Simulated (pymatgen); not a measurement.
# Cs₂CuSbCl₆ seen with X-rays and with neutrons

Cs₂CuSbCl₆, cubic, space group Fm3̄m (No. 225); a = 10.510 Å (computed by DFT). Both patterns were computed from this one structure by kinematic theory, for Ag Kα radiation (0.5609 Å) and neutrons of 1.622 Å (nuclear scattering alone). The axis d doesn’t depend on the wavelength, so lines of the same planes stand at the same place.

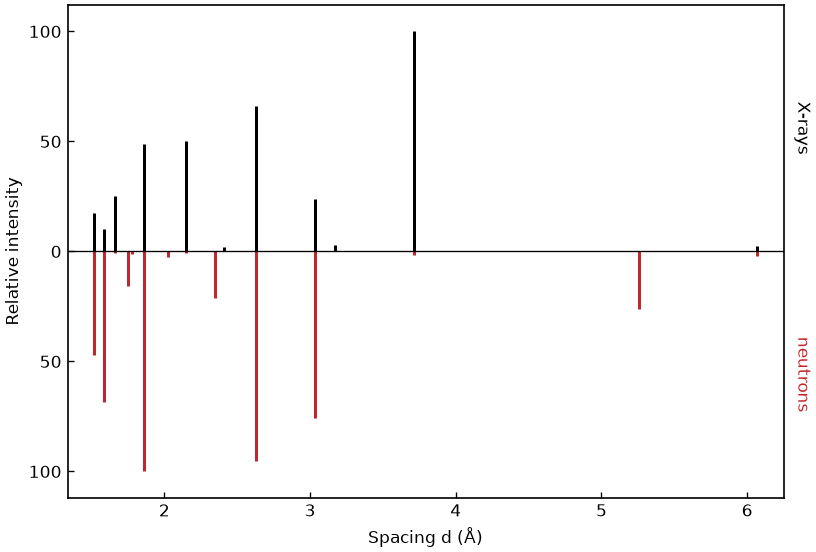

In the range that both cover, (220) (d = 3.716 Å) is the strongest line with X-rays and (440) (d = 1.858 Å) with neutrons. (622) goes from 10 % with X-rays to 68 % with neutrons. (220) goes from 100 % with X-rays to 1 % with neutrons. X-rays scatter from electrons, so Cs with 55 of them outweighs Cl with 17, and the atoms' scattering falls off towards small d. Neutrons scatter from nuclei, without such a fall-off, and with scattering lengths that have nothing to do with the number of electrons: 5.4 fm for Cs, 5.6 fm for Sb, 7.7 fm for Cu and 9.6 fm for Cl. Both patterns are scaled to their strongest line in the range shown; lines under about 1 % are missing. Whether Cs₂CuSbCl₆ takes this structure at room conditions isn't tested here.

Wall times of the underlying runs (pymatgen, Cs2CuSbCl6), all on 1 thread of Arm Neoverse V1, shared host:

| run | wall time |
| --- | --- |
| X-ray powder pattern | 1.9 s |
| neutron powder pattern | 1.9 s |
